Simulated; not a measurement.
# The self-interstitial N_i (4-fold void) in AlN (F-43m) at charge −3

One charge state (−3) of a self-interstitial in AlN (F-43m), run in a cell of 54 host atoms with 1 N put in.

Program: an electronic-structure code. Level of theory: plane-wave PAW DFT, r2SCAN and PBEsol; relaxation and single points of a defect supercell at fixed charge in a uniform background. Results are calculated unless marked as measured.

## (1) Starting point

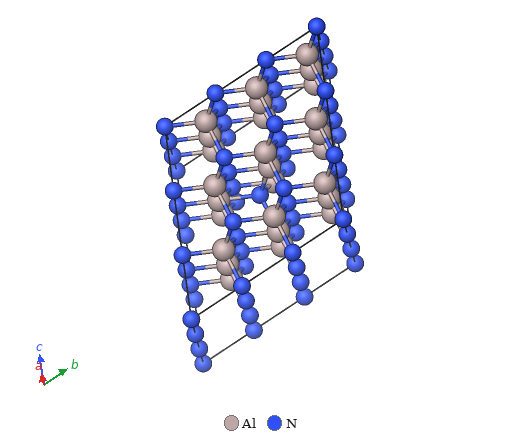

Start, viewed from a free direction; aluminium light grey, nitrogen blue. Bonds to atoms that aren't drawn are left out. Some periodic images of atoms are drawn too.

The cell holds 55 atoms: 27 Al and 28 N. Its edges and angles: a = 9.269 Å, b = 9.269 Å, c = 9.269 Å, α = 60.0°, β = 60.0°, γ = 60.0°. It derives from AlN (space group F-43m). Nearest the centre at fractional (0.250, 0.917, 0.250): N55 at 0.00 Å, Al21 at 1.89 Å, Al19 at 1.89 Å, Al3 at 1.89 Å, Al33 at 1.89 Å, N20 at 2.18 Å, N4 at 2.18 Å, N2 at 2.18 Å. The cell carries charge −3.

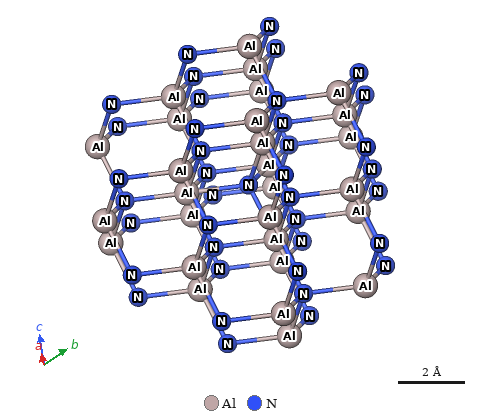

The atoms within 5 Å of the centre.

As a file:

```xyz
55
Lattice="0.0000 6.5542 6.5542 6.5542 0.0000 6.5542 6.5542 6.5542 0.0000" Properties=species:S:1:pos:R:3 pbc="T T T"
Al    0.0000    0.0000    0.0000
N     1.0924    1.0924    1.0924
Al    2.1847    2.1847    0.0000
N     3.2771    3.2771    1.0924
Al    4.3695    4.3695    0.0000
N     5.4618    5.4618    1.0924
Al    2.1847    0.0000    2.1847
N     3.2771    1.0924    3.2771
Al    4.3695    2.1847    2.1847
N     5.4618    3.2771    3.2771
Al    6.5542    4.3695    2.1847
N     7.6466    5.4618    3.2771
Al    4.3695    0.0000    4.3695
N     5.4618    1.0924    5.4618
Al    6.5542    2.1847    4.3695
N     7.6466    3.2771    5.4618
Al    8.7389    4.3695    4.3695
N     9.8313    5.4618    5.4618
Al    0.0000    2.1847    2.1847
N     1.0924    3.2771    3.2771
Al    2.1847    4.3695    2.1847
N     3.2771    5.4618    3.2771
Al    4.3695    6.5542    2.1847
N     5.4618    7.6466    3.2771
Al    2.1847    2.1847    4.3695
N     3.2771    3.2771    5.4618
Al    4.3695    4.3695    4.3695
N     5.4618    5.4618    5.4618
Al    6.5542    6.5542    4.3695
N     7.6466    7.6466    5.4618
Al    4.3695    2.1847    6.5542
N     5.4618    3.2771    7.6466
Al    6.5542    4.3695    6.5542
N     7.6466    5.4618    7.6466
Al    8.7389    6.5542    6.5542
N     9.8313    7.6466    7.6466
Al    0.0000    4.3695    4.3695
N     1.0924    5.4618    5.4618
Al    2.1847    6.5542    4.3695
N     3.2771    7.6466    5.4618
Al    4.3695    8.7389    4.3695
N     5.4618    9.8313    5.4618
Al    2.1847    4.3695    6.5542
N     3.2771    5.4618    7.6466
Al    4.3695    6.5542    6.5542
N     5.4618    7.6466    7.6466
Al    6.5542    8.7389    6.5542
N     7.6466    9.8313    7.6466
Al    4.3695    4.3695    8.7389
N     5.4618    5.4618    9.8313
Al    6.5542    6.5542    8.7389
N     7.6466    7.6466    9.8313
Al    8.7389    8.7389    8.7389
N     9.8313    9.8313    9.8313
N     7.6466    3.2771    7.6466
```

Screening for the image-charge correction: ε∞ = 4.64, ε0 = 8.51, computed on the host (DFPT, PBEsol, on the r2SCAN cell), and a cell off the functional's own equilibrium shifts the ionic part.

The cell's shortest repeat is 9.3 Å.

The total moment is held at 2 μB.

## (2) Geometry, r2SCAN

Each atom starts 0.05 Å or so off its site in a random direction: a symmetric start keeps its symmetry, and would miss off-centre moves and Jahn–Teller distortions. Forces are taken at one point at (¼, ¼, ¼). The cell holds 3 electrons more than the neutral one, with a uniform background that keeps it neutral on the whole. The moment is locked at 2 μB to get this spin state; other moments, where tried, are runs of their own.

qm3_M2.relax/input.yaml reads:

```yaml
crystal:
  lattice:
    - [0.0, 2.18472995, 2.18472995]
    - [2.18472995, 0.0, 2.18472995]
    - [2.18472995, 2.18472995, 0.0]
  atoms:
    - { symbol: Al, position: [0.0, 0.0, 0.0] }
    - { symbol: "N", position: [0.25, 0.25, 0.25] }
  supercell: [3, 3, 3]
  defects: [{ interstitial: { symbol: "N", position: [0.25, 0.916667, 0.25] } }]
total_charge: -3
basis:
  ecutwfc: 500
  xc_grid: 2
hamiltonian:
  xc: r2scan
  pseudopotentials: { kind: paw, paw: { folder: soft_1 } }
kpoints:
  mp_grid: { grid: [1, 1, 1], shift: [0.25, 0.25, 0.25] }
magnetization:
  spin_polarized: true
  initial_magnetization: 2
  spin_locking: { lock_magnetization: hard }
scf:
  occupations: { method: fixed }
  max_iter: 100
output:
  forces: true
  charged_corrections: { epsilon: 4.64, static_epsilon: 8.51 }
relax:
  f_tol: 0.02
  max_steps: 80
  random_displacement: { amplitude: 0.05, seed: 5402 }
checkpoint:
  write: "../qm3_M2.relax.run"
  compress: false
  write_wavefunctions: true
  write_every: 100000
```

Command:

```
$ dft run input.yaml --threads 4 --pin off --max-ram 7536MiB --backend cpu --events-out ev --progress --plain --runs-dir out
```

Numbers of over 12 decimals in the logs are rounded to 6 here.

Log:

```text
[... repeated set-up lines and file paths are left out, and long positions are rounded to six places ...]
Warning: This run holds its total moment fixed (magnetization.spin_locking.lock_magnetization: hard) and mixes its density by anderson or broyden (scf.mixing.algorithm, typed or taken by auto). [...]
Engine: dft, x86_64-unknown-linux-gnu
Pseudopotentials: kind: paw
Pseudopotential: Al, paw, valence charge 3, recommended cutoff 500 eV (meta_gga), soft_1/Al.paw
Pseudopotential: N, paw, valence charge 5, recommended cutoff 500 eV (meta_gga), soft_1/N.paw
Functional definition: r2SCAN
  parameter k0 = 0.174
  parameter k1 = 0.065
  parameter a1 = 4.9479
  exchange = r2scan_x(k0 = k0, k1 = k1, a1 = a1)
  correlation = r2scan_c
Crystal: 55 atoms, lattice volume = 563.102 Å³
Basis set: ecut = 500 eV, 14331 PW (Γ), exchange–correlation on 144×144×144 points (8 copies of the dense FFT grid, shifted against one another)
Bands: 168, of which v1, the nominal top of the filled ones, is band 112 counted from 1 (111 counted from 0)
Symmetry: 1 space group operations
k-points: 1
Non-local potential: Al, projectors of the file, l = 0: 2, l = 1: 2, l = 2: 1
Non-local potential: N, projectors of the file, l = 0: 2, l = 1: 2, l = 2: 1
PAW form: soft (Blöchl's): semilocal exchange-correlation on the pseudo side does not see the compensation charge
PAW frozen core: Al, regenerated for the run's functional (the file was generated under x = pbe(κ = 0.804, μ = 0.219515), c = pbe(β = 0.066725))
PAW frozen core: N, regenerated for the run's functional (the file was generated under x = pbe(κ = 0.804, μ = 0.219515), c = pbe(β = 0.066725))
PAW one-centre angular grid: Al, 302 points (default); XC on 160 Gauss nodes
PAW one-centre angular grid: N, 302 points (default); XC on 160 Gauss nodes
Initial density: superposition of atomic densities (chi_scale 0.1, normalization cell, long waves kept (reshape's long-wave potential 0.15 eV rms))
Starting moments: Σ|m| = 2 μB on 55 of 55 sites
Initial wavefunctions: pseudopotential atomic-orbital guess
Functional: x = r2scan, c = r2scan; τ floored in thin density (d = 2e-4 eV/Å³)
SCF iter   1: F=—  HF=-25430.477527 eV  |F-HF|=—  |Δ(HF+E_count)|=         —  Δρ=6.34e-2 (↑6.34e-2 ↓6.27e-2)  dr2=1.10e2  dr2_τ=3.59e0  dr2_m=3.87e-1  M=2.000 μB ∫|m|=2.003 μB  β_m=1.20  ethr=3.10e-3  ⟨swp⟩=5.0  Hψ=1090  notcnv=0  defer=104
preconditioner: auto → Resta (q_TF=auto, 2.340 Å⁻¹)  ε∞=3.4  [insulator: Δε(μ)=0.128 eV  Ē_g=15.201 eV  n_scr=112 (ndim 8)  ℏωp=23.4 eV  f_vac=0.000  ε∞_Penn≈3.4]
spin=Collinear: Resta preconditioning applied to the charge; magnetization (m = ρ↑ − ρ↓) channel mixes plain (no charge-response kernel on spin).
SCF iter   2: F=—  HF=-25411.370901 eV  |F-HF|=—  |Δ(HF+E_count)|=    1.91e1  Δρ=3.35e-2 (↑3.34e-2 ↓3.35e-2)  dr2=3.04e1  dr2_τ=2.45e-1  dr2_m=1.12e-2  M=2.000 μB ∫|m|=2.115 μB  β_m=1.20  ethr=3.10e-3  ⟨swp⟩=3.0  Hψ=593  notcnv=0  defer=108  κ⁻¹=1.0e0(r=1)
SCF iter   3: F=—  HF=-25408.719313 eV  |F-HF|=—  |Δ(HF+E_count)|=    2.65e0  Δρ=1.78e-2 (↑1.78e-2 ↓1.72e-2)  dr2=4.28e0  dr2_τ=4.65e-2  dr2_m=9.54e-3  M=2.000 μB ∫|m|=2.191 μB  β_m=1.20  ethr=3.10e-3  ⟨swp⟩=3.0  Hψ=538  notcnv=0  defer=105  κ⁻¹=6.5e-2(r=2)
SCF iter   4: F=—  HF=-25409.169342 eV  |F-HF|=—  |Δ(HF+E_count)|=   4.50e-1  Δρ=1.16e-2 (↑1.16e-2 ↓1.16e-2)  dr2=1.65e0  dr2_τ=2.33e-2  dr2_m=6.22e-4  M=2.000 μB ∫|m|=2.237 μB  β_m=1.20  ethr=1.91e-3  ⟨swp⟩=2.0  Hψ=299  notcnv=0  defer=106  κ⁻¹=1.2e-2(r=3)
SCF iter   5: F=—  HF=-25409.301247 eV  |F-HF|=—  |Δ(HF+E_count)|=   1.32e-1  Δρ=4.13e-3 (↑3.83e-3 ↓4.13e-3)  dr2=1.93e-1  dr2_τ=3.95e-3  dr2_m=1.14e-3  M=2.000 μB ∫|m|=2.252 μB  β_m=1.20  ethr=7.36e-4  ⟨swp⟩=2.0  Hψ=303  notcnv=0  defer=107  κ⁻¹=2.5e-3(r=4)
SCF iter   6: F=—  HF=-25409.340007 eV  |F-HF|=—  |Δ(HF+E_count)|=   3.88e-2  Δρ=9.35e-4 (↑9.05e-4 ↓9.35e-4)  dr2=1.52e-2  dr2_τ=1.76e-4  dr2_m=1.48e-4  M=2.000 μB ∫|m|=2.221 μB  β_m=1.20  ethr=8.62e-5  ⟨swp⟩=2.0  Hψ=409  notcnv=0  defer=108  κ⁻¹=1.9e-4(r=5)
SCF iter   7: F=—  HF=-25409.342008 eV  |F-HF|=—  |Δ(HF+E_count)|=   2.00e-3  Δρ=6.61e-4 (↑6.24e-4 ↓6.61e-4)  dr2=6.41e-3  dr2_τ=7.97e-5  dr2_m=2.39e-5  M=2.000 μB ∫|m|=2.223 μB  β_m=1.20  ethr=6.80e-6  ⟨swp⟩=2.5  Hψ=380  notcnv=0  defer=108  κ⁻¹=4.0e-5(r=6)
SCF iter   8: F=—  HF=-25409.343697 eV  |F-HF|=—  |Δ(HF+E_count)|=   1.69e-3  Δρ=2.93e-4 (↑2.55e-4 ↓2.93e-4)  dr2=9.90e-4  dr2_τ=9.70e-6  dr2_m=3.55e-5  M=2.000 μB ∫|m|=2.222 μB  β_m=1.20  ethr=2.86e-6  ⟨swp⟩=2.0  Hψ=490  notcnv=0  defer=108  κ⁻¹=4.9e-6(r=7)
SCF iter   9: F=—  HF=-25409.344089 eV  |F-HF|=—  |Δ(HF+E_count)|=   3.92e-4  Δρ=2.39e-4 (↑1.88e-4 ↓2.39e-4)  dr2=7.08e-4  dr2_τ=3.95e-6  dr2_m=1.31e-5  M=2.000 μB ∫|m|=2.221 μB  β_m=1.20  ethr=4.42e-7  ⟨swp⟩=2.0  Hψ=438  notcnv=0  defer=108  κ⁻¹=1.5e-6(r=8)
SCF iter  10: F=—  HF=-25409.344255 eV  |F-HF|=—  |Δ(HF+E_count)|=   1.66e-4  Δρ=1.94e-4 (↑1.31e-4 ↓1.94e-4)  dr2=3.42e-4  dr2_τ=1.70e-6  dr2_m=8.31e-6  M=2.000 μB ∫|m|=2.221 μB  β_m=1.20  ethr=3.16e-7  ⟨swp⟩=2.0  Hψ=436  notcnv=0  defer=108  κ⁻¹=2.1e-6(r=8)
SCF iter  11: F=—  HF=-25409.344399 eV  |F-HF|=—  |Δ(HF+E_count)|=   1.45e-4  Δρ=1.43e-4 (↑8.57e-5 ↓1.43e-4)  dr2=1.32e-4  dr2_τ=4.90e-7  dr2_m=5.12e-6  M=2.000 μB ∫|m|=2.220 μB  β_m=1.20  ethr=1.53e-7  ⟨swp⟩=2.5  Hψ=467  notcnv=0  defer=108  κ⁻¹=5.9e-6(r=8)
SCF iter  12: F=—  HF=-25409.344429 eV  |F-HF|=—  |Δ(HF+E_count)|=   3.00e-5  Δρ=1.28e-4 (↑7.65e-5 ↓1.28e-4)  dr2=1.03e-4  dr2_τ=3.69e-7  dr2_m=3.82e-6  M=2.000 μB ∫|m|=2.220 μB  β_m=1.20  ethr=5.90e-8  ⟨swp⟩=2.0  Hψ=435  notcnv=0  defer=108  κ⁻¹=5.5e-6(r=8)
SCF iter  13: F=—  HF=-25409.344469 eV  |F-HF|=—  |Δ(HF+E_count)|=   3.95e-5  Δρ=1.01e-4 (↑5.95e-5 ↓1.01e-4)  dr2=6.65e-5  dr2_τ=1.97e-7  dr2_m=2.47e-6  M=2.000 μB ∫|m|=2.220 μB  β_m=1.20  ethr=4.62e-8  ⟨swp⟩=2.5  Hψ=464  notcnv=0  defer=108  κ⁻¹=1.1e-5(r=8)
SCF iter  14: F=—  HF=-25409.344521 eV  |F-HF|=—  |Δ(HF+E_count)|=   5.15e-5  Δρ=5.93e-5 (↑3.64e-5 ↓5.93e-5)  dr2=2.54e-5  dr2_τ=9.47e-8  dr2_m=1.11e-6  M=2.000 μB ∫|m|=2.220 μB  β_m=1.20  ethr=2.97e-8  ⟨swp⟩=3.0  Hψ=549  notcnv=0  defer=108  κ⁻¹=1.0e-4(r=8)
SCF iter  15: F=—  HF=-25409.344535 eV  |F-HF|=—  |Δ(HF+E_count)|=   1.41e-5  Δρ=4.22e-5 (↑2.91e-5 ↓4.22e-5)  dr2=1.84e-5  dr2_τ=6.46e-8  dr2_m=5.37e-7  M=2.000 μB ∫|m|=2.219 μB  β_m=1.20  ethr=4.46e-9  ⟨swp⟩=4.0  Hψ=963  notcnv=0  κ⁻¹=1.3e-4(r=8)
SCF iter  16: F=—  HF=-25409.344539 eV  |F-HF|=—  |Δ(HF+E_count)|=   4.75e-6  Δρ=3.23e-5 (↑2.23e-5 ↓3.23e-5)  dr2=1.06e-5  dr2_τ=4.73e-8  dr2_m=2.84e-7  M=2.000 μB ∫|m|=2.219 μB  β_m=1.20  ethr=8.21e-9  ⟨swp⟩=2.5  Hψ=463  notcnv=0  defer=108  κ⁻¹=2.3e-3(r=8)
[...]
relax step   8: F+E_penalty+E_count = -25413.83848271 eV  Δ(F+E_penalty+E_count) = -5.079e-4 eV  max|allowed force component| = 3.663e-2 eV/Å  Δτ_max = 0.0079 Å  (6 SCF iters, dr2 threshold 1.92e-6 eV, accepted)
relax step   9: F+E_penalty+E_count = -25413.83871294 eV  Δ(F+E_penalty+E_count) = -2.302e-4 eV  max|allowed force component| = 2.258e-2 eV/Å  Δτ_max = 0.0069 Å  (7 SCF iters, dr2 threshold 4.94e-7 eV, accepted)
SCF iter   1: F=—  HF=-25413.838780 eV  |F-HF|=—  |Δ(HF+E_count)|=         —  Δρ=2.21e-4 (↑1.20e-4 ↓2.21e-4)  dr2=2.75e-4  dr2_τ=1.57e-4  dr2_m=6.94e-5  M=2.000 μB ∫|m|=2.204 μB  β_m=1.20  ethr=1.23e-6  ⟨swp⟩=4.5  Hψ=666  notcnv=0  defer=108
SCF iter   2: F=—  HF=-25413.839029 eV  |F-HF|=—  |Δ(HF+E_count)|=   2.49e-4  Δρ=9.31e-5 (↑9.31e-5 ↓8.04e-5)  dr2=1.05e-4  dr2_τ=7.29e-7  dr2_m=2.03e-6  M=2.000 μB ∫|m|=2.204 μB  β_m=1.20  ethr=1.23e-7  ⟨swp⟩=2.0  Hψ=576  notcnv=0  defer=103  κ⁻¹=1.0e0(r=1)
SCF iter   3: F=—  HF=-25413.839020 eV  |F-HF|=—  |Δ(HF+E_count)|=   8.20e-6  Δρ=5.43e-5 (↑5.25e-5 ↓5.43e-5)  dr2=3.95e-5  dr2_τ=2.32e-7  dr2_m=1.12e-7  M=2.000 μB ∫|m|=2.204 μB  β_m=1.20  ethr=4.67e-8  ⟨swp⟩=2.0  Hψ=345  notcnv=0  defer=103  κ⁻¹=6.6e-2(r=2)
SCF iter   4: F=—  HF=-25413.838778 eV  |F-HF|=—  |Δ(HF+E_count)|=   2.43e-4  Δρ=2.00e-5 (↑2.00e-5 ↓1.86e-5)  dr2=4.30e-6  dr2_τ=5.48e-8  dr2_m=7.06e-8  M=2.000 μB ∫|m|=2.204 μB  β_m=1.20  ethr=1.76e-8  ⟨swp⟩=2.0  Hψ=427  notcnv=0  defer=103  κ⁻¹=8.9e-3(r=3)
SCF iter   5: F=—  HF=-25413.838779 eV  |F-HF|=—  |Δ(HF+E_count)|=   9.19e-7  Δρ=9.73e-6 (↑9.59e-6 ↓9.73e-6)  dr2=9.99e-7  dr2_τ=1.15e-8  dr2_m=1.08e-8  M=2.000 μB ∫|m|=2.204 μB  β_m=1.20  ethr=1.92e-9  ⟨swp⟩=2.0  Hψ=402  notcnv=0  defer=103  κ⁻¹=2.2e-3(r=4)
SCF iter   6: F=—  HF=-25413.838779 eV  |F-HF|=—  |Δ(HF+E_count)|=   3.50e-7  Δρ=5.06e-6 (↑4.27e-6 ↓5.06e-6)  dr2=2.38e-7  dr2_τ=2.53e-9  dr2_m=3.42e-9  M=2.000 μB ∫|m|=2.204 μB  β_m=1.20  ethr=4.46e-10  ⟨swp⟩=2.0  Hψ=427  notcnv=0  defer=103  κ⁻¹=2.9e-4(r=5)
SCF iter   7: F=-25413.838779 eV  HF=-25413.838779 eV  |F-HF|=6.60e-9  |Δ(HF+E_count)|=   5.22e-8  Δρ=1.12e-6 (↑1.12e-6 ↓9.43e-7)  dr2=1.34e-8  dr2_τ=2.32e-10  dr2_m=7.74e-10  M=2.000 μB ∫|m|=2.204 μB  ethr=4.46e-11  ⟨swp⟩=4.0  Hψ=795  notcnv=0
SCF 10 converged in 7 iterations: F = -25413.838779 eV  dr2 = 1.34e-8
relax step  10: F+E_penalty+E_count = -25413.83877907 eV  Δ(F+E_penalty+E_count) = -6.613e-5 eV  max|allowed force component| = 1.033e-2 eV/Å  Δτ_max = 0.0042 Å  (7 SCF iters, accepted)
NSCF: frozen V_eff on 1 k-points
the band table was solved once a step of the walk had ended and its energy, with any forces and stress, was formed, with the checks that follow a solve (1922 applications of the Hamiltonian). They found nothing against the state; [...]
iter 1 solved again at ethr=5.99e-12 eV; its pass at ethr=3.10e-3 eV (dr2=1.34e-8 eV) is discarded
SCF iter   1: F=—  HF=-25413.838779 eV  |F-HF|=—  |Δ(HF+E_count)|=         —  Δρ=1.12e-6 (↑1.12e-6 ↓9.43e-7)  dr2=1.34e-8  dr2_τ=2.32e-10  dr2_m=7.74e-10  M=2.000 μB ∫|m|=2.204 μB  β_m=1.20  ethr=5.99e-12  ⟨swp⟩=1.0  Hψ=940  notcnv=0
SCF iter   2: F=-25413.838779 eV  HF=-25413.838779 eV  |F-HF|=3.95e-9  |Δ(HF+E_count)|=   4.92e-9  Δρ=6.89e-7 (↑6.89e-7 ↓6.81e-7)  dr2=6.89e-9  dr2_τ=7.78e-11  dr2_m=3.80e-11  M=2.000 μB ∫|m|=2.204 μB  ethr=5.99e-12  ⟨swp⟩=3.0  Hψ=570  notcnv=0
SCF 11 converged in 2 iterations: F = -25413.838779 eV  dr2 = 6.89e-9
NSCF: frozen V_eff on 1 k-points
the band table was solved once a step of the walk had ended and its energy, with any forces and stress, was formed, with the checks that follow a solve (1295 applications of the Hamiltonian). They found nothing against the state; [...]
SCF converged after 2 iterations
Stability not checked: this state was not tested for a lower state beside it, because the mixer in use, unlike msr1, does not test its closes by its own steps (another_mixer; see scf.mixing.algorithm and scf.lower_state_search)
Magnetization: 2.0000 μB (113.0000 up, 111.0000 down)
Absolute magnetization: 2.2084 μB (∫|ρ↑−ρ↓|, with the PAW one-centre terms)
Spin contamination: 0.0097 ħ² per cell (⟨S²⟩ above its minimum at these occupations)
Per-site moments (μB) at R_I (Å): [(0.00159477, 0.741411), (0.00117536, 0.740136), (0.00260107, 0.742281), [... 52 left out ...]
Free energy (F): -25413.838779 eV
Harris-Foulkes:  -25413.838779 eV  (|F-HF|=3.95e-9)
Internal energy: -25413.838779 eV  (E = F + TS)
E sigma→0 (E₀):  -25413.838779 eV
Fermi energy:    10.487761 (↑ 10.729954, ↓ 8.640863) eV
--- Per-component energies (eV) ---
  E_band       = 374.249737
  E_kinetic    = 4466.867448
  E_local      = -5904.031752  (includes V_loc(G=0)·N_el)
  E_nonlocal   = 1222.258620
  E_hartree    = 2210.553583
  E_xc         = -2694.365446
  E_vxc        = -3315.851328  (∫ρ·V_xc dr)
  E_paw        = -16471.341818  (= ΣΔE_a)
  E_vpaw       = -693.145957  (= ΣTr[D̂ρ^β])
  E_aug_tail   = -0.000043  (compensation charges beyond the density's cutoff)
  E_vtau       = 177.045531  (kinetic-family band-sum trace: ∫τ·v_τ [+ j·A + Jᵃ·Aᵃ] dr)
  E_ewald      = -8241.328639
  E_core_change = -2.450733  (= ΣΔE_core)
  E_smearing   = -0.000000  (= −TS)
  E_closure    = -0.000000  (closes the sum)
  E_deformation_potential = -52.177704  (in the stress; not in F)
  Σ components = -25413.838779   (vs F -25413.838779, Δ=0.00e0)
--- Forces (eV/Å), atoms counted from 1 ---
  atom   1  Al    -0.00222495    -0.00077387    -0.00359688
  atom   2  N      0.00410017    -0.00164110     0.00413349
  atom   3  Al     0.00438673    -0.00229236     0.00119411
  atom   4  N     -0.00510030     0.00192687     0.00203179
  [... 14 atoms left out ...]
  atom  19  Al     0.00280478     0.00473144     0.00374559
  atom  20  N      0.00196632    -0.00073364    -0.00948824
  atom  21  Al    -0.00294953    -0.00225568    -0.00045461
  [... 10 atoms left out ...]
  atom  32  N      0.00468552     0.00211462     0.00179122
  atom  33  Al    -0.00044384     0.00722039     0.00500279
  atom  34  N      0.00205761    -0.01033699    -0.00032124
  [... 20 atoms left out ...]
  atom  55  N     -0.00261246    -0.00023076     0.00759818
  max |Σ_I F_I| component: 7.68e-3 eV/Å
--- Charged-cell corrections in eV (Makov–Payne, q = -3.000 e, ε = 8.510) ---
  F (periodic)     = -25413.838779  (uncorrected; the corrections below are reported, never added to it)
  E_corr1          = +2.663250  (monopole, q²α_M/2εL)
  F Makov-Payne    = -25411.175529  (F + E_corr1; no measured alignment; for a localised charge, not one spread in a band: unchecked)
  no potential alignment in this run, which stands beside a crystal: run the host's input off dft write-host-input, and read the two finished runs by dft place-levels (neither reads a slab, a wire or a sheet, whose cell leaves a vacuum)
--- Band table (eV) ---
  k-point 0 ↑: bands = ["-9.0383", "-8.3415", "-8.0240", "-7.8168", [... 160 left out ...] "18.7239", "18.8271", "19.0840", "19.1020"]
  k-point 0 ↓: bands = ["-8.9456", "-8.1946", "-7.8228", "-7.7878", [... 160 left out ...] "18.8487", "18.9138", "19.1345", "19.1923"]
--- Relaxed structure (10 steps of the walk, 10 accepted, 0 SCFs on fresh bases) ---
  F+E_penalty+E_count = -25413.83877907 eV   max|allowed force component| = 1.033e-2 eV/Å
  atoms:
    - { symbol: Al, position: [-0.000756, 0.002168, -0.005556] }
    - { symbol: N, position: [0.065138, 0.100607, 0.066659] }
    - { symbol: Al, position: [0.009835, -0.010508, 0.325072] }
    - { symbol: N, position: [0.075256, 0.094746, 0.421872] }
    [... 14 atoms left out ...]
    - { symbol: Al, position: [0.322885, 0.005081, 0.016530] }
    - { symbol: N, position: [0.436145, 0.100307, 0.065908] }
    - { symbol: Al, position: [0.342894, -0.010534, 0.325271] }
    [... 10 atoms left out ...]
    - { symbol: N, position: [0.423364, 0.743514, 0.078815] }
    - { symbol: Al, position: [0.324080, 0.678739, 0.340438] }
    - { symbol: N, position: [0.442760, 0.728771, 0.432663] }
    [... 20 atoms left out ...]
    - { symbol: N, position: [0.246801, 0.918375, 0.256565] }
```

It took 2.7 min on 4 threads of Intel Xeon Platinum 8259CL at 2.50GHz (Skylake/Cascade Lake), shared host; peak memory 1.9 GiB.

(Continued in part 2 of 2.)

[Logs are printed without paths, hosts, clocks, repeated set-up lines and the standing remarks that a program may print on its own settings, such as how far it seeks lower states.]

[Hosts, paths, dates, database ids (printed as entryN), source tags and the programs' standing remarks are cut or masked in the printed files.]

[A defect's name tells the site on which it was built; relaxed atoms can leave that site.]

[For some hosts the program warned that the k-mesh of the response run may be too coarse for force constants and the static dielectric constant; such warnings are not shown here.]
